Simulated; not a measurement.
**Single-point calculation, with input and output: GdAlCu (part 1 of 2)**

- system: GdAlCu (Amm2, 9 atoms in the cell)
- method: DFT PBE, scalar-relativistic, plane waves, PAW, spin-polarised

The structure derives from a Materials Project entry. Figures and captions count atoms from 1; the log counts them from 0 in places.

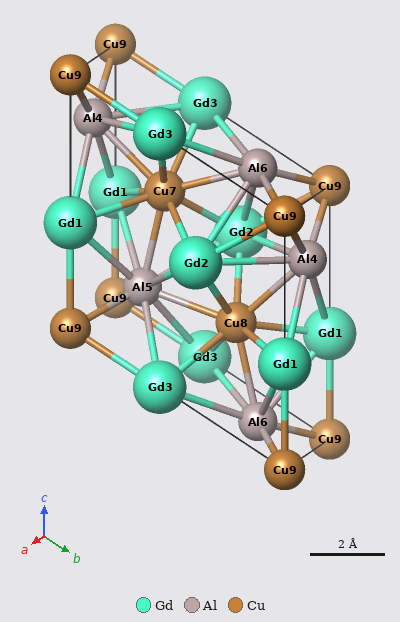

The structure (ball-and-stick view of the cell of the calculation, seen slightly off an axis; atoms are numbered from 1 in the order of the input). An atom can appear more than once, as a periodic image. Near neighbours in the periodic cell (some may lie outside the picture): Gd has 6 Al at 3.21 to 3.26 Å and 5 Cu at 2.93 to 2.95 Å; Al has 2 Al at 2.83 to 2.84 Å, 4 Cu at 2.60 to 2.81 Å and 6 Gd at 3.21 to 3.26 Å; Cu has 3 Al at 2.79 to 2.81 Å and 6 Gd at 2.93 to 2.95 Å; Cu has 6 Al at 2.60 Å and 3 Gd at 2.95 Å.

Results in brief:

| quantity | value |
| --- | --- |
| outcome | converged |
| space group (tolerance 0.01 Å) | Amm2 (38) |
| electrons treated | 120 |
| free energy | −49488.5989 eV |
| Fermi energy | 12.360 eV |
| gap on the k-point mesh | none (metallic) |
| net moment of the cell | 21.97 μB |
| integrated absolute moment | 22.07 μB |
| pressure | 0.42 GPa |
| largest force (length of the vector) | 0.196 eV/Å |
| hardware | 8 threads of Intel Xeon (Sapphire Rapids), 32 GiB of memory available, shared host |
| wall time | 13 s (CPU time 90 s) |
| peak memory | 1.2 GiB |

Notes:

The electronic state found may not be the lowest one.

The input:
```yaml
crystal:
  lattice:
    - [4.03832039, 0.0, 0.0]
    - [0.0, 6.13851355, 3.54777324]
    - [0.0, -6.13851355, 3.54777324]
  atoms:
    - { symbol: Gd, position: [0.0, 0.99920299, 0.41593378], spin: 7.08 }
    - { symbol: Gd, position: [0.0, 0.58376668, 0.58376668], spin: 7.03 }
    - { symbol: Gd, position: [0.0, 0.41593378, 0.99920299], spin: 7.08 }
    - { symbol: Al, position: [0.5, 0.00026479, 0.76891312] }
    - { symbol: Al, position: [0.5, 0.23036796, 0.23036796] }
    - { symbol: Al, position: [0.5, 0.76891312, 0.00026479] }
    - { symbol: Cu, position: [0.5, 0.33447237, 0.66788543] }
    - { symbol: Cu, position: [0.5, 0.66788543, 0.33447237] }
    - { symbol: Cu, position: [0.0, 0.9992072, 0.9992072] }
basis:
  ecutwfc: 420
kpoints:
  mp_grid: { grid: [4, 4, 4] }
hamiltonian:
  xc: pbe
scf:
  occupations: { method: gaussian, width: 0.1 }
  lower_state_search: "off"
output:
  forces: true
  stress: true
  eigenvalues: true
  populations: true
  hubbard: { sites: [{ species: Gd, l: f }] }
magnetization:
  spin_polarized: true
```

Launched with:
```bash
dft run input.yaml --threads 8 --pin off --max-ram 14336MiB --backend cpu --events-out ev --progress --plain --runs-dir out
```

The program's output:
```
Gd: projections on atomic orbitals take those of the free atom [Kr 4d10] 4f7 5s2 5p6 5d1 6s2, of charge +0.00 (hamiltonian.pseudopotentials.projection_atoms); the dataset's partial waves leave at most 2.5e-4 of an orbital's norm unspanned inside its sphere
Engine: dft, x86_64-unknown-linux-gnu
Pseudopotentials: kind: paw
Pseudopotential: Gd, paw, valence charge 18, recommended cutoff 420 eV (normal), Gd.paw
Pseudopotential: Al, paw, valence charge 3, recommended cutoff 420 eV (normal), Al.paw
Pseudopotential: Cu, paw, valence charge 19, recommended cutoff 420 eV (normal), Cu.paw
Functional definition: PBE
  parameter kappa = 0.804
  parameter beta = 0.06672455060314922
  exchange = pbe_x(kappa = kappa, mu = beta*pi^2/3)
  correlation = pbe_c(beta = beta)
Crystal: 9 atoms, lattice volume = 175.894 Å³
Basis set: ecut = 420 eV, 3455 PW (Γ), exchange–correlation on 54×96×96 points (8 copies of the dense FFT grid, shifted against one another)
Bands: 85, of which v1, the nominal top of the filled ones, is band 60 counted from 1 (59 counted from 0)
Symmetry: 4 space group operations
Space group: Amm2 (ITA 38), of the structure as read, at distance tolerance 5.6e-5 Å
Magnetic group: BNS 38.187 (UNI 285), of the structure as read, at distance tolerance 5.6e-5 Å
k-points: 21 of 64 (time reversal used)
Non-local potential: Gd, projectors of the file, l = 0: 3, l = 1: 2, l = 2: 2, l = 3: 3
Non-local potential: Al, projectors of the file, l = 0: 2, l = 1: 2, l = 2: 1
Non-local potential: Cu, projectors of the file, l = 0: 3, l = 1: 2, l = 2: 3, l = 3: 1
PAW form: soft (Blöchl's): semilocal exchange-correlation on the pseudo side does not see the compensation charge
PAW one-centre angular grid: Gd, 590 points (default); XC on 64 Gauss nodes
PAW one-centre angular grid: Al, 110 points (default); XC on 64 Gauss nodes
PAW one-centre angular grid: Cu, 590 points (default); XC on 64 Gauss nodes
Initial density: superposition of atomic densities (chi_scale 0.1, normalization cell)
Starting moments: Σ|m| = 21.19 μB on 3 of 9 sites
Initial wavefunctions: pseudopotential atomic-orbital guess
Functional: x = pbe(κ = 0.804, μ = 0.2195149727645171), c = pbe(β = 0.06672455060314922)
SCF iter   1: F=—  HF=-49488.457632 eV  |F-HF|=—  |Δ(HF+E_count)|=         —  Δρ=2.46e-1 (↑2.22e-1 ↓2.46e-1)  dr2=9.57e1  dr2_m=5.87e1  M=22.660 μB ∫|m|=23.203 μB  β_m=1.00  ethr=3.10e-3  ⟨swp⟩=6.5  Hψ=13072  notcnv=0  defer=3
preconditioner: auto → Kerker (q_TF=auto, 2.560 Å⁻¹)  [metal: Δε(μ)=0.010 eV  Ē_g=8.069 eV  σ=0.100 eV  W_gap=0.05  n_scr=44 (ndim 8)  ℏωp=26.6 eV  f_vac=0.000  D(μ)=9.49/eV (n_scr^D=100)]
spin=Collinear: Kerker preconditioning applied to the charge; magnetization (m = ρ↑ − ρ↓) channel mixes plain (no charge-response kernel on spin).
SCF iter   2: F=—  HF=-49475.124917 eV  |F-HF|=—  |Δ(HF+E_count)|=    1.33e1  Δρ=6.36e-2 (↑6.28e-2 ↓6.36e-2)  dr2=1.51e1  dr2_m=6.68e-1  M=22.235 μB ∫|m|=22.370 μB  β_m=1.00  ethr=3.10e-3  ⟨swp⟩=3.3  Hψ=9474  notcnv=0  defer=352
SCF iter   3: F=—  HF=-49478.702109 eV  |F-HF|=—  |Δ(HF+E_count)|=    3.58e0  Δρ=1.24e-2 (↑1.24e-2 ↓9.95e-3)  dr2=1.03e0  dr2_m=7.45e-3  M=22.002 μB ∫|m|=22.089 μB  β_m=0.30  ethr=3.10e-3  ⟨swp⟩=3.0  Hψ=7619  notcnv=0  defer=372
SCF iter   4: F=—  HF=-49483.956404 eV  |F-HF|=—  |Δ(HF+E_count)|=    5.25e0  Δρ=1.45e-2 (↑1.40e-2 ↓1.45e-2)  dr2=1.20e0  dr2_m=3.61e-3  M=22.043 μB ∫|m|=22.139 μB  β_m=1.00  ethr=8.56e-4  ⟨swp⟩=3.0  Hψ=7360  notcnv=0  defer=370
SCF iter   5: F=—  HF=-49486.446880 eV  |F-HF|=—  |Δ(HF+E_count)|=    2.49e0  Δρ=1.24e-2 (↑1.20e-2 ↓1.24e-2)  dr2=7.79e-1  dr2_m=3.00e-3  M=21.952 μB ∫|m|=22.025 μB  β_m=0.30  ethr=8.56e-4  ⟨swp⟩=3.0  Hψ=6457  notcnv=0  defer=370
SCF iter   6: F=—  HF=-49487.552222 eV  |F-HF|=—  |Δ(HF+E_count)|=    1.11e0  Δρ=1.10e-2 (↑1.10e-2 ↓1.08e-2)  dr2=6.06e-1  dr2_m=3.79e-3  M=21.986 μB ∫|m|=22.066 μB  β_m=1.00  ethr=6.50e-4  ⟨swp⟩=2.1  Hψ=5546  notcnv=0  defer=366
SCF iter   7: F=—  HF=-49488.070645 eV  |F-HF|=—  |Δ(HF+E_count)|=   5.18e-1  Δρ=6.15e-3 (↑6.15e-3 ↓5.91e-3)  dr2=1.98e-1  dr2_m=5.57e-4  M=21.975 μB ∫|m|=22.056 μB  β_m=1.00  ethr=5.05e-4  ⟨swp⟩=1.5  Hψ=3717  notcnv=0  defer=366
SCF iter   8: F=—  HF=-49488.301305 eV  |F-HF|=—  |Δ(HF+E_count)|=   2.31e-1  Δρ=2.06e-3 (↑1.46e-3 ↓2.06e-3)  dr2=9.03e-3  dr2_m=6.31e-4  M=21.958 μB ∫|m|=22.038 μB  β_m=0.30  ethr=1.65e-4  ⟨swp⟩=2.0  Hψ=5165  notcnv=0  defer=366
SCF iter   9: F=—  HF=-49488.450368 eV  |F-HF|=—  |Δ(HF+E_count)|=   1.49e-1  Δρ=2.48e-3 (↑2.22e-3 ↓2.48e-3)  dr2=2.23e-2  dr2_m=2.53e-4  M=21.966 μB ∫|m|=22.049 μB  β_m=1.00  ethr=7.52e-6  ⟨swp⟩=2.0  Hψ=6388  notcnv=0  defer=368
SCF iter  10: F=—  HF=-49488.527651 eV  |F-HF|=—  |Δ(HF+E_count)|=   7.73e-2  Δρ=8.84e-4 (↑8.80e-4 ↓8.84e-4)  dr2=2.28e-3  dr2_m=1.33e-4  M=21.968 μB ∫|m|=22.053 μB  β_m=1.00  ethr=7.52e-6  ⟨swp⟩=2.0  Hψ=4957  notcnv=0  defer=368
SCF iter  11: F=—  HF=-49488.562575 eV  |F-HF|=—  |Δ(HF+E_count)|=   3.49e-2  Δρ=5.44e-4 (↑4.70e-4 ↓5.44e-4)  dr2=1.11e-3  dr2_m=2.44e-5  M=21.970 μB ∫|m|=22.057 μB  β_m=1.00  ethr=1.90e-6  ⟨swp⟩=2.0  Hψ=5082  notcnv=0  defer=368
SCF iter  12: F=—  HF=-49488.580156 eV  |F-HF|=—  |Δ(HF+E_count)|=   1.76e-2  Δρ=3.51e-4 (↑3.20e-4 ↓3.51e-4)  dr2=5.66e-4  dr2_m=3.12e-6  M=21.970 μB ∫|m|=22.058 μB  β_m=0.30  ethr=9.25e-7  ⟨swp⟩=2.3  Hψ=4411  notcnv=0  defer=368
Mixer restart at iter 12: flushing history
spin-set hold released at iteration 12 (settled: charge residual and site-moment steps within their bounds): the magnetisation degrees of freedom join the quasi-Newton model from the next iteration; the mixer history was flushed
SCF iter  13: F=—  HF=-49488.589466 eV  |F-HF|=—  |Δ(HF+E_count)|=   9.31e-3  Δρ=2.21e-4 (↑1.48e-4 ↓2.21e-4)  dr2=2.16e-4  dr2_m=5.88e-6  M=21.971 μB ∫|m|=22.060 μB  β_m=0.65  ethr=4.72e-7  ⟨swp⟩=2.0  Hψ=4340  notcnv=0  defer=368
SCF iter  14: F=—  HF=-49488.599461 eV  |F-HF|=—  |Δ(HF+E_count)|=   9.99e-3  Δρ=8.43e-4 (↑8.00e-4 ↓8.43e-4)  dr2=2.96e-3  dr2_m=3.76e-6  M=21.972 μB ∫|m|=22.061 μB  β_m=0.47  ethr=1.80e-7  ⟨swp⟩=2.0  Hψ=6130  notcnv=0  defer=368
SCF iter  15: F=—  HF=-49488.598887 eV  |F-HF|=—  |Δ(HF+E_count)|=   5.74e-4  Δρ=1.56e-4 (↑1.25e-4 ↓1.56e-4)  dr2=1.25e-4  dr2_m=2.41e-6  M=21.972 μB ∫|m|=22.062 μB  β_m=0.62  ethr=1.80e-7  ⟨swp⟩=2.0  Hψ=5731  notcnv=0  defer=368
SCF iter  16: F=—  HF=-49488.598871 eV  |F-HF|=—  |Δ(HF+E_count)|=   1.59e-5  Δρ=6.88e-5 (↑6.88e-5 ↓6.49e-5)  dr2=2.21e-5  dr2_m=6.62e-7  M=21.970 μB ∫|m|=22.060 μB  β_m=0.75  ethr=1.04e-7  ⟨swp⟩=1.6  Hψ=3257  notcnv=0  defer=368
SCF iter  17: F=—  HF=-49488.598878 eV  |F-HF|=—  |Δ(HF+E_count)|=   6.91e-6  Δρ=4.86e-5 (↑4.45e-5 ↓4.86e-5)  dr2=1.44e-5  dr2_m=8.63e-8  M=21.969 μB ∫|m|=22.059 μB  β_m=0.59  ethr=1.84e-8  ⟨swp⟩=2.0  Hψ=4574  notcnv=0  defer=368
SCF iter  18: F=—  HF=-49488.598875 eV  |F-HF|=—  |Δ(HF+E_count)|=   3.43e-6  Δρ=2.58e-5 (↑1.92e-5 ↓2.58e-5)  dr2=1.78e-6  dr2_m=2.71e-7  M=21.969 μB ∫|m|=22.058 μB  β_m=0.74  ethr=1.20e-8  ⟨swp⟩=2.0  Hψ=4588  notcnv=0  defer=368
SCF iter  19: F=—  HF=-49488.598876 eV  |F-HF|=—  |Δ(HF+E_count)|=   1.45e-6  Δρ=3.70e-5 (↑2.71e-5 ↓3.70e-5)  dr2=4.61e-6  dr2_m=1.55e-7  M=21.968 μB ∫|m|=22.057 μB  β_m=0.74  ethr=1.48e-9  ⟨swp⟩=2.0  Hψ=5728  notcnv=0  defer=368
SCF iter  20: F=—  HF=-49488.598876 eV  |F-HF|=—  |Δ(HF+E_count)|=   6.86e-7  Δρ=7.59e-6 (↑5.05e-6 ↓7.59e-6)  dr2=2.08e-7  dr2_m=1.25e-8  M=21.968 μB ∫|m|=22.057 μB  β_m=0.86  ethr=1.48e-9  ⟨swp⟩=2.0  Hψ=5735  notcnv=0  defer=368
SCF iter  21: F=-49488.598876 eV  HF=-49488.598876 eV  |F-HF|=1.14e-9  |Δ(HF+E_count)|=   4.39e-8  Δρ=2.44e-6 (↑1.57e-6 ↓2.44e-6)  dr2=1.63e-8  dr2_m=2.62e-9  M=21.967 μB ∫|m|=22.057 μB  ethr=8.33e-11  ⟨swp⟩=12.1  Hψ=15924  notcnv=0
SCF 1 converged in 21 iterations: F = -49488.598876 eV  dr2 = 1.63e-8
  greatest PAW one-centre occupation: 1.000 electrons in one spin orbital (limit 2), on the Cu atom at site 7 (counted from 0), in its partial waves of l = 0
```

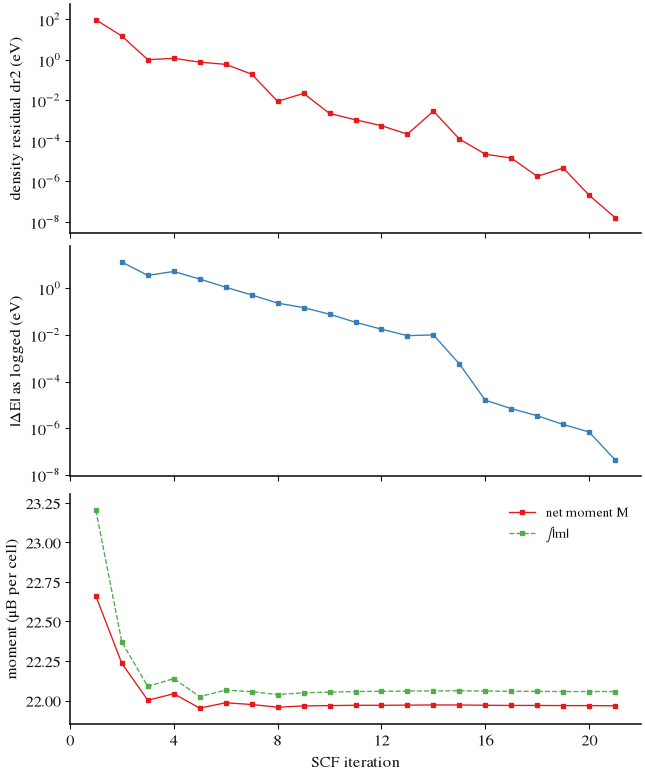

Convergence of the self-consistent field: density residual dr2, size of the energy change and magnetic moment against the SCF iteration. The residual falls unevenly and jumps up by a factor of two or more 3 times on the way down. The net moment goes from 22.7 to 22.0 μB per cell.

```
SCF converged after 21 iterations
Magnetization: 21.9673 μB (70.9837 up, 49.0163 down)
Absolute magnetization: 22.0655 μB (∫|ρ↑−ρ↓|, with the PAW one-centre terms)
Spin contamination: 0.0715 ħ² per cell (⟨S²⟩ above its minimum at these occupations)
Per-site moments (μB) at R_I (Å): [(7.009560487946302, 1.2078564465712733), (7.010836450416011, 1.210336424639082), (7.009560487946303, 1.2078564465712733), (-0.0041051971600324, 1.0721248777067867), (-0.003843828324319163, 1.0730791701621545), (-0.004105197160031472, 1.0721248777067867), (0.0519972137398946, 1.151580770931681), (0.05199721373989536, 1.151580770931681), (0.0029542147680965605, 1.0721248777067867)]
Free energy (F): -49488.598876 eV
Harris-Foulkes:  -49488.598876 eV  (|F-HF|=1.14e-9)
Internal energy: -49488.566672 eV  (E = F + TS)
E sigma→0 (E₀):  -49488.582774 eV
Entropy (-TS):   -0.032204 eV (-3.578 meV/atom)
Fermi energy:    12.360212 eV
```
